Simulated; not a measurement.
# C₂H₉InSi: a spread of methods and bases, part 2 of 2

Gaussian basis; the settings change from run to run.

### 9 wB97M-V/def2-TZVP

Contents of in.yaml:

```yaml
crystal:
  periodic: [false, false, false]
  atoms:
    - {symbol: C, position_ang: [-0.330763, 2.138091, -0.550791]}
    - {symbol: In, position_ang: [0.085946, 0.098017, 0.034860]}
    - {symbol: C, position_ang: [1.599348, -0.211391, 1.549006]}
    - {symbol: Si, position_ang: [-1.213390, -1.887769, -0.989839]}
    - {symbol: H, position_ang: [-1.010189, 2.191148, -1.401130]}
    - {symbol: H, position_ang: [-0.780777, 2.671588, 0.290585]}
    - {symbol: H, position_ang: [0.600242, 2.649835, -0.805134]}
    - {symbol: H, position_ang: [1.841399, -1.265971, 1.678656]}
    - {symbol: H, position_ang: [1.242516, 0.185148, 2.503238]}
    - {symbol: H, position_ang: [2.508163, 0.334028, 1.284792]}
    - {symbol: H, position_ang: [-1.681946, -1.617104, -2.379264]}
    - {symbol: H, position_ang: [-2.429081, -2.176337, -0.172065]}
    - {symbol: H, position_ang: [-0.410968, -3.143983, -1.028213]}
basis:
  gaussian: {orbitals: def2-TZVP}
hamiltonian: {xc: {name: wB97M-V}}
output: {forces: true}
```

Started as:

```bash
> dft run in.yaml --threads 4 --pin off --events-out ev --progress --plain --max-ram 10444MiB
```

The log of the run:

```text
Functional definition: wB97M-V
  name "wB97M-V"
  cite "Mardirossian & Head-Gordon, J. Chem. Phys. 144, 214110 (2016) doi:10.1063/1.4952647"
  cite "Becke, J. Chem. Phys. 107, 8554 (1997) doi:10.1063/1.475007"
  cite "Vydrov & Van Voorhis, J. Chem. Phys. 133, 244103 (2010) doi:10.1063/1.3521275"
  # Of w^i u^j: cxij and so on, Table III.
  parameter omega = 0.3/bohr
  parameter cx = 0.15
  parameter cx01 = 1.007
  parameter cx10 = 0.259
  parameter css00 = 0.443
  parameter css04 = -1.437
  parameter css10 = -4.535
  parameter css20 = -3.390
  parameter css43 = 4.278
  parameter cos00 = 1.000
  parameter cos10 = 1.358
  parameter cos20 = 2.924
  parameter cos21 = -8.812
  parameter cos60 = -1.390
  parameter cos61 = 9.142
  parameter b = 6.0
  parameter c = 0.01
  gx(w, u) = 1 - cx + cx01*u + cx10*w
  gss(w, u) = css00 + css04*u^4 + css10*w + css20*w^2 + css43*w^4*u^3
  gos(w, u) = cos00 + cos10*w + (cos20 + cos21*u)*w^2 + (cos60 + cos61*u)*w^6
  exchange = spin_sum(e_x_unif_sr(omega)*gx(b97_w, b97_u_x)) + cx*exact_x_sr(omega) + exact_x_lr(omega)
  correlation = spin_sum(e_c_pw_mod_same_spin*gss(b97_w, b97_u_same))
      + integral(e_c_pw_mod_opposite_spin*gos(b97_w_opposite, b97_u_opposite)) + vv10(b, c)
1432 factors; their error is unknown
406 factors; integrals over basis functions are off by at most 1.3e-5 eV
mean field evaluation 1: about -15261.6516 eV, gradient 5.7e1 eV
mean field evaluation 2: about -15263.7983 eV, gradient 4.7e1 eV
mean field evaluation 4: about -15269.2179 eV, gradient 1.3e0 eV
mean field evaluation 8: about -15269.2590 eV, gradient 3.4e-1 eV
mean field evaluation 16: about -15269.2591 eV, gradient 5.1e-5 eV
mean field -15269.25914811 eV, -561.1349238174 hartree, gradient 5.1e-5 eV, S^2 0.000000; 0 other end points of the search recorded, 0 dependent functions left out
the calculation of the forces begins
reference -15269.25921217 eV, -561.1349261716 hartree; 28, 28 occupied and 175, 175 virtual orbitals, 1432 factors
Total energy: -15269.25921217 eV, -561.1349261716 hartree
Atom 0 at    -0.330763     2.138091    -0.550791 Å, force     0.012612    -0.041594     0.014504 eV/Å
Atom 1 at     0.085946     0.098017     0.034860 Å, force    -0.038487    -0.061007    -0.032790 eV/Å
Atom 2 at     1.599348    -0.211391     1.549006 Å, force    -0.030477     0.011040    -0.032506 eV/Å
Atom 3 at    -1.213390    -1.887769    -0.989839 Å, force    -0.030636    -0.033856    -0.008882 eV/Å
Atom 4 at    -1.010189     2.191148    -1.401130 Å, force     0.035770     0.014259     0.044134 eV/Å
Atom 5 at    -0.780777     2.671588     0.290585 Å, force     0.021533    -0.011918    -0.053331 eV/Å
Atom 6 at     0.600242     2.649835    -0.805134 Å, force    -0.058353    -0.011165     0.010038 eV/Å
Atom 7 at     1.841399    -1.265971     1.678656 Å, force    -0.001052     0.058169     0.005342 eV/Å
Atom 8 at     1.242516     0.185148     2.503238 Å, force     0.033882    -0.025675    -0.040509 eV/Å
Atom 9 at     2.508163     0.334028     1.284792 Å, force    -0.039741    -0.034384     0.029775 eV/Å
Atom 10 at    -1.681946    -1.617104    -2.379264 Å, force     0.050373    -0.023866     0.142941 eV/Å
Atom 11 at    -2.429081    -2.176337    -0.172065 Å, force     0.123652     0.028583    -0.084112 eV/Å
Atom 12 at    -0.410968    -3.143983    -1.028213 Å, force    -0.079076     0.131415     0.005397 eV/Å
Dipole moment:     0.109656     0.159405     0.076819 e Å
```

Run time: 4.5 s. Hardware: 4 threads of AMD EPYC 9R45, shared host; peak memory 0.78 GiB.

Largest force 0.153 eV/Å, dipole 1.00 D.

### 10 PBE-QIDH/ANO-RCC-VTZP

in.yaml, as its differences from that of step 9:

```diff
@@ -17,4 +17,4 @@
 basis:
-  gaussian: {orbitals: def2-TZVP}
-hamiltonian: {xc: {name: wB97M-V}}
+  gaussian: {orbitals: ANO-RCC-VTZP}
+hamiltonian: {xc: {name: PBE-QIDH}}
 output: {forces: true}
```

Same command.

The log of the run, cut to the lines that bear on the results:

```text
Functional definition: PBE-QIDH
  name "PBE-QIDH"
  cite "Brémond, Sancho-García, Pérez-Jiménez & Adamo, J. Chem. Phys. 141, 031101 (2014) doi:10.1063/1.4890314"
  cite "Perdew, Burke & Ernzerhof, Phys. Rev. Lett. 77, 3865 (1996) doi:10.1103/PhysRevLett.77.3865"
[...]
1807 factors; integrals over basis functions are off by at most 1.0e-3 eV
[...]
mean field -170101.60942843 eV, -6251.1188474829 hartree, gradient 7.3e-6 eV, S^2 0.000000; 0 other end points of the search recorded, 0 dependent functions left out
25 core orbitals not correlated: weight in the atoms' cores, before any rotation towards them, 1.000 or more for the frozen orbitals, at most 0.000 for the correlated occupied ones
reference -170101.60945366 eV, -6251.1188484100 hartree; 17, 17 occupied and 246, 246 virtual orbitals, 1807 factors
second order -30.22041700 eV of doubles, -0.00000000 eV of singles
[...]
Atom 3 at    -1.213390    -1.887769    -0.989839 Å, force    -0.062206    -0.078383    -0.029461 eV/Å
Atom 4 at    -1.010189     2.191148    -1.401130 Å, force     0.109763    -0.008042     0.135575 eV/Å
Atom 5 at    -0.780777     2.671588     0.290585 Å, force     0.069098    -0.084205    -0.134708 eV/Å
Atom 6 at     0.600242     2.649835    -0.805134 Å, force    -0.149889    -0.082020     0.038005 eV/Å
Atom 7 at     1.841399    -1.265971     1.678656 Å, force    -0.037559     0.169040    -0.021277 eV/Å
Atom 8 at     1.242516     0.185148     2.503238 Å, force     0.056594    -0.065189    -0.150196 eV/Å
Atom 9 at     2.508163     0.334028     1.284792 Å, force    -0.144470    -0.089817     0.041864 eV/Å
Atom 10 at    -1.681946    -1.617104    -2.379264 Å, force     0.055139    -0.017094     0.141233 eV/Å
Atom 11 at    -2.429081    -2.176337    -0.172065 Å, force     0.123990     0.035097    -0.077125 eV/Å
Atom 12 at    -0.410968    -3.143983    -1.028213 Å, force    -0.071379     0.134715     0.006739 eV/Å
Dipole moment:     0.104747     0.151574     0.072570 e Å
```

Wall time 26 s (4 threads of AMD EPYC 9R45, shared host); peak memory 1.6 GiB.

Largest force 0.175 eV/Å, dipole 0.95 D.

### 11 The runs in one table

```
                 level  charge  multiplicity  geometry  functions  energy (eV)   time
  wB97X-V/ANO-RCC-VTZP       0             1   relaxed        288  -170135.527   17 s
   r2SCANh/def2-mTZVPP       0             1    scaled        146   -15270.065  1.9 s
          MP2/def2-SVP       0             1    shaken        117   -15221.312  1.2 s
 B2GP-PLYP/def2-mTZVPP       0             1   relaxed        146   -15271.219    3 s
     B97M-V/def2-mTZVP       0             1    shaken        123   -15268.986  2.2 s
     B97M-V/def2-mTZVP       0             3    shaken        123   -15266.149   22 s
B2GP-PLYP/x2c-TZVPPall       1             2   relaxed        290  -170109.382   38 s
     wB97M-V/def2-TZVP       0             1   relaxed        203   -15269.259  4.5 s
 PBE-QIDH/ANO-RCC-VTZP       0             1   relaxed        288  -170111.683   26 s
```

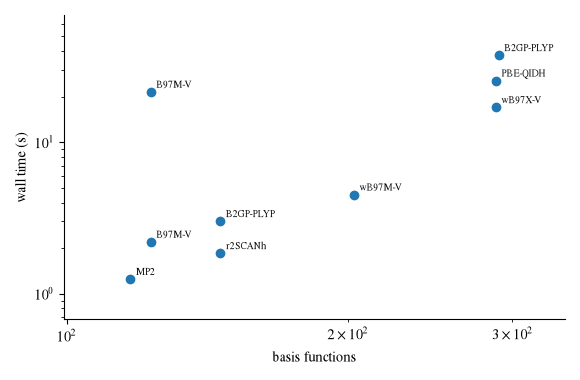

Wall time against the number of basis functions (shared host).

### 12 Results

What follows sums up all 2 parts.

```
                                         quantity                         value
                                             runs                             9
                                         quickest           MP2/def2-SVP, 1.2 s
                                          slowest  B2GP-PLYP/x2c-TZVPPall, 38 s
spread of total energies, same state and geometry                   154866.3 eV
                  dipole, same state and geometry                0.92 to 1.00 D
```

Run time spans a factor of 30, from MP2/def2-SVP to B2GP-PLYP/x2c-TZVPPall. The jobs differ in tasks and options as well as level. Total energies at one charge and spin differ by 154866 eV between levels, so only differences within one level mean anything. Some of these runs are scalar-relativistic and others not, which shifts the totals of all-electron atoms past neon by several eV an atom and more; core potentials, where a basis has them, take the core out of the total altogether. At the PBE0-D4/def2-TZVP geometry and in the same state, the sound runs without point charges leave forces up to 0.35 eV/Å (B2GP-PLYP/def2-mTZVPP), against 3.8 eV/Å where the atoms were moved. At that geometry and state the dipole changes by 8 % between the lowest and highest value.
